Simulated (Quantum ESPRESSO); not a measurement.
**Angle-resolved view of bilayer T-TiS2**

Wanted: the bands by layer, the work function or ionisation potential, and valence spectra of bilayer T-TiS2.

Method: DFT, PBE, plane waves, ultrasoft GBRV pseudopotentials, scalar-relativistic, in Quantum ESPRESSO 7.5.

The database entry behind the starting cell is an old determination (1949), so it need not match the best structure at ambient conditions.

## 1. Starting point

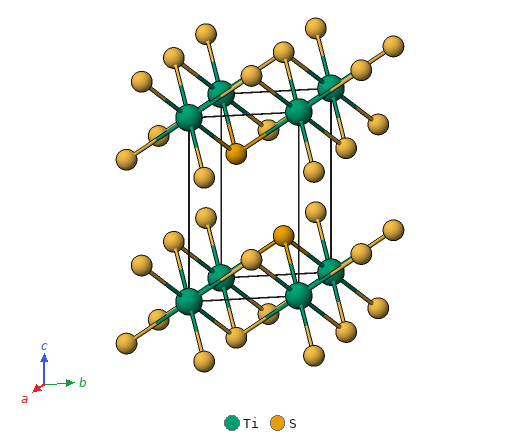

Start, viewed slightly off an axis; titanium teal, sulfur orange. Some periodic images of atoms are drawn too.

## 2. The crystal that the slab is cut from: self-consistent run

The crystal itself, as given and without relaxation, is the reference for what the surface changes.

The input, scf.in:

```
&control
  calculation = 'scf'
  prefix = 'pes'
  outdir = './tmp'
  pseudo_dir = './pp'
  tprnfor = .true.
  tstress = .true.
/
&system
  ibrav = 0
  nat = 3
  ntyp = 2
  ecutwfc = 40.0
  ecutrho = 200.0
  occupations = 'smearing'
  nbnd = 24
  smearing = 'fd'
  degauss = 0.00147
/
&electrons
  conv_thr = 1.8e-08
  mixing_beta = 0.5
  electron_maxstep = 120
/
ATOMIC_SPECIES
Ti 47.8670 ti_pbe_v1.4.uspp.F.UPF
S 32.0600 s_pbe_v1.4.uspp.F.UPF
CELL_PARAMETERS angstrom
 3.412000000 0.000000000 0.000000000
 -1.706000000 2.954878678 0.000000000
 0.000000000 0.000000000 5.695000000
ATOMIC_POSITIONS crystal
Ti 0.000000000 0.000000000 0.000000000
S 0.666666667 0.333333333 0.750000000
S 0.333333333 0.666666667 0.250000000
K_POINTS automatic
12 12 6 0 0 0
```

Run with:

```
$ OMP_NUM_THREADS=1 mpirun -n 4 pw.x -nk 4 -in scf.in > scf.out
```

The program printed:

```text
Program PWSCF v.7.5 starts

     This program is part of the open-source Quantum ESPRESSO suite
     for quantum simulation of materials; please cite
         "P. Giannozzi et al., J. Phys.:Condens. Matter 21 395502 (2009);
         "P. Giannozzi et al., J. Phys.:Condens. Matter 29 465901 (2017);
         "P. Giannozzi et al., J. Chem. Phys. 152 154105 (2020);
          URL
     in publications or presentations arising from this work. More details at

     Parallel version (MPI & OpenMP), running on       4 processor cores
     Number of MPI processes:                 4
     Threads/MPI process:                     1

     MPI processes distributed on     1 nodes
     105028 MiB available memory on the printing compute node when the environment starts

     Current dimensions of program PWSCF are:
     Max number of different atomic species (ntypx) = 10
     Max number of k-points (npk) =  40000
     Max angular momentum in pseudopotentials (lmaxx) =  4
     Message from routine setup:
     using ibrav=0 with symmetry is DISCOURAGED, use correct ibrav instead

     K-points division:     npool     =       4
     Subspace diagonalization in iterative solution of the eigenvalue problem:
     a serial algorithm will be used

     G-vector sticks info
     --------------------
     sticks:   dense  smooth     PW     G-vecs:    dense   smooth      PW
     Sum         583     451    151                18571    13225    2263

     Using Slab Decomposition

     bravais-lattice index     =            0
     lattice parameter (alat)  =       6.4477  a.u.
     unit-cell volume          =     387.4708 (a.u.)^3
     number of atoms/cell      =            3
     number of atomic types    =            2
     number of electrons       =        24.00
     number of Kohn-Sham states=           24
     kinetic-energy cutoff     =      40.0000  Ry
     charge density cutoff     =     200.0000  Ry
     scf convergence threshold =      1.8E-08
     mixing beta               =       0.5000
     number of iterations used =            8  plain     mixing
     Exchange-correlation=  SLA  PW   PBX  PBC
                           (   1   4   3   4   0   0   0)

     celldm(1)=   6.447746  celldm(2)=   0.000000  celldm(3)=   0.000000
     celldm(4)=   0.000000  celldm(5)=   0.000000  celldm(6)=   0.000000

     crystal axes: (cart. coord. in units of alat)
               a(1) = (   1.000000   0.000000   0.000000 )
               a(2) = (  -0.500000   0.866025   0.000000 )
               a(3) = (   0.000000   0.000000   1.669109 )

     reciprocal axes: (cart. coord. in units 2 pi/alat)
               b(1) = (  1.000000  0.577350 -0.000000 )
               b(2) = (  0.000000  1.154701  0.000000 )
               b(3) = (  0.000000 -0.000000  0.599122 )

     PseudoPot. # 1 for Ti read from file:
     ./pp/ti_pbe_v1.4.uspp.F.UPF
     Pseudo is Ultrasoft + core correction, Zval = 12.0
     Generated by new atomic code, or converted to UPF format
     Using radial grid of  851 points,  6 beta functions with:
                l(1) =   0
                l(2) =   0
                l(3) =   1
                l(4) =   1
                l(5) =   2
                l(6) =   2
     Q(r) pseudized with  6 coefficients,  rinner =    1.000   1.000   1.000
                                                       1.000   1.000

     PseudoPot. # 2 for S  read from file:
     ./pp/s_pbe_v1.4.uspp.F.UPF
     Pseudo is Ultrasoft + core correction, Zval =  6.0
     Generated by new atomic code, or converted to UPF format
     Using radial grid of  907 points,  6 beta functions with:
                l(1) =   0
                l(2) =   0
                l(3) =   1
                l(4) =   1
                l(5) =   2
                l(6) =   2
     Q(r) pseudized with  8 coefficients,  rinner =    1.300   1.300   1.300
                                                       1.300   1.300

     atomic species   valence    mass     pseudopotential
     Ti               12.00    47.86700     Ti( 1.00)
     S                 6.00    32.06000     S ( 1.00)

     12 Sym. Ops., with inversion, found

   Cartesian axes

     site n.     atom                  positions (alat units)
         1        Ti     tau(   1) = (   0.0000000   0.0000000   0.0000000  )
         2        S      tau(   2) = (   0.5000000   0.2886751   1.2518318  )
         3        S      tau(   3) = (  -0.0000000   0.5773503   0.4172773  )

     number of k points=   100  Fermi-Dirac smearing, width (Ry)=  0.0015

     Number of k-points >= 100: set verbosity='high' to print them.

     Dense  grid:    18571 G-vectors     FFT dimensions: (  30,  30,  50)

     Smooth grid:    13225 G-vectors     FFT dimensions: (  25,  25,  45)

     Estimated max dynamical RAM per process >      45.07 MB

     Estimated total dynamical RAM >     166.70 MB

     Check: negative core charge=   -0.000003

     Initial potential from superposition of free atoms

     starting charge      22.9999, renormalised to      24.0000

     negative rho (up, down):  1.953E-03 0.000E+00
     Starting wfcs are   18 randomized atomic wfcs +    6 random wfcs

     total cpu time spent up to now is        1.3 secs

     per-process dynamical memory:    35.6 Mb

     Self-consistent Calculation

     iteration #  1     ecut=    40.00 Ry     beta= 0.50
     Davidson diagonalization with overlap
     ethr =  1.00E-02,  avg # of iterations =  6.3

     Threshold (ethr) on eigenvalues was too large:
     Diagonalizing with lowered threshold

     Davidson diagonalization with overlap
     ethr =  8.77E-04,  avg # of iterations =  1.2

     negative rho (up, down):  1.898E-03 0.000E+00

     total cpu time spent up to now is        4.0 secs

     total energy              =    -167.67052284 Ry
     estimated scf accuracy    <       0.22345245 Ry

     iteration #  2     ecut=    40.00 Ry     beta= 0.50
     Davidson diagonalization with overlap
     ethr =  9.31E-04,  avg # of iterations =  2.1

     negative rho (up, down):  1.793E-03 0.000E+00

     total cpu time spent up to now is        5.1 secs

     total energy              =    -167.72723424 Ry
     estimated scf accuracy    <       0.02115669 Ry

     iteration #  3     ecut=    40.00 Ry     beta= 0.50
     Davidson diagonalization with overlap
     ethr =  8.82E-05,  avg # of iterations =  3.8

     negative rho (up, down):  1.740E-03 0.000E+00

     total cpu time spent up to now is        6.4 secs

     total energy              =    -167.72801906 Ry
     estimated scf accuracy    <       0.01793484 Ry

     iteration #  4     ecut=    40.00 Ry     beta= 0.50
     Davidson diagonalization with overlap
     ethr =  7.47E-05,  avg # of iterations =  1.1

     negative rho (up, down):  1.653E-03 0.000E+00

     total cpu time spent up to now is        7.4 secs

     total energy              =    -167.73110325 Ry
     estimated scf accuracy    <       0.00589976 Ry

     iteration #  5     ecut=    40.00 Ry     beta= 0.50
     Davidson diagonalization with overlap
     ethr =  2.46E-05,  avg # of iterations =  1.9

     negative rho (up, down):  1.634E-03 0.000E+00

     total cpu time spent up to now is        8.4 secs

     total energy              =    -167.73155734 Ry
     estimated scf accuracy    <       0.00010698 Ry

     iteration #  6     ecut=    40.00 Ry     beta= 0.50
     Davidson diagonalization with overlap
     ethr =  4.46E-07,  avg # of iterations =  5.4

     negative rho (up, down):  1.631E-03 0.000E+00

     total cpu time spent up to now is        9.8 secs

     total energy              =    -167.73157742 Ry
     estimated scf accuracy    <       0.00000693 Ry

     iteration #  7     ecut=    40.00 Ry     beta= 0.50
     Davidson diagonalization with overlap
     ethr =  2.89E-08,  avg # of iterations =  2.4

     negative rho (up, down):  1.630E-03 0.000E+00

     total cpu time spent up to now is       11.1 secs

     total energy              =    -167.73157951 Ry
     estimated scf accuracy    <       0.00000047 Ry

     iteration #  8     ecut=    40.00 Ry     beta= 0.50
     Davidson diagonalization with overlap
     ethr =  1.97E-09,  avg # of iterations =  3.9

     negative rho (up, down):  1.631E-03 0.000E+00

     total cpu time spent up to now is       12.6 secs

     End of self-consistent calculation

     Number of k-points >= 100: set verbosity='high' to print the bands.

     the Fermi energy is     7.8162 ev

!    total energy              =    -167.73157974 Ry
     estimated scf accuracy    <          8.0E-09 Ry
     smearing contrib. (-TS)   =      -0.00005141 Ry
     internal energy E=F+TS    =    -167.73152833 Ry

     The total energy is F=E-TS. E is the sum of the following terms:
     one-electron contribution =     -77.53148566 Ry
     hartree contribution      =      46.80393981 Ry
     xc contribution           =     -34.90690780 Ry
     ewald contribution        =    -102.09707467 Ry

     convergence has been achieved in   8 iterations

     negative rho (up, down):  1.631E-03 0.000E+00

     Forces acting on atoms (cartesian axes, Ry/au):

     atom    1 type  1   force =     0.00000000    0.00000000    0.00000000
     atom    2 type  2   force =     0.00000000    0.00000000    0.00564116
     atom    3 type  2   force =     0.00000000    0.00000000   -0.00564116

     Total force =     0.007978     Total SCF correction =     0.000223

     Computing stress (Cartesian axis) and pressure

     negative rho (up, down):  1.631E-03 0.000E+00
          total   stress  (Ry/bohr**3)                   (kbar)     P=        4.09
   0.00000546  -0.00000000   0.00000000            0.80       -0.00        0.00
  -0.00000000   0.00000546   0.00000000           -0.00        0.80        0.00
   0.00000000   0.00000000   0.00007253            0.00        0.00       10.67

     XML data file, charge density, pseudopotentials, collected wavefunctions

     Called by init_run:

     Called by electrons:

     Called by c_bands:

     Called by *egterg:

     Called by h_psi:
                                        0.00s GPU  (     941 calls)

     General routines

     Parallel routines

=------------------------------------------------------------------------------=
   JOB DONE.
=------------------------------------------------------------------------------=
```

Wall time 14 s (4 MPI ranks of Intel Xeon Platinum 8259CL at 2.50GHz (Skylake/Cascade Lake), shared host); 56 s of CPU time.

Numbers from this step:

- free energy: -2282.1044 eV
- Fermi energy: 7.816 eV
- pressure: 0.409 GPa

The run ends at a pressure of 0.41 GPa, with forces up to 0.15 eV/Å.

(Continued in part 2 of 9.)

[Logs are printed without paths, hosts, clocks, repeated set-up lines and the standing remarks that a program may print on its own settings, such as how far it seeks lower states.]

[Hosts, paths, dates, database ids (printed as entryN), source tags and the programs' standing remarks are cut or masked in the printed files.]

[Maps of the electrostatic potential energy from the unnamed code leave out the sawtooth potential of an applied field or a dipole correction, so their vacuum need not be flat; work functions include it.]
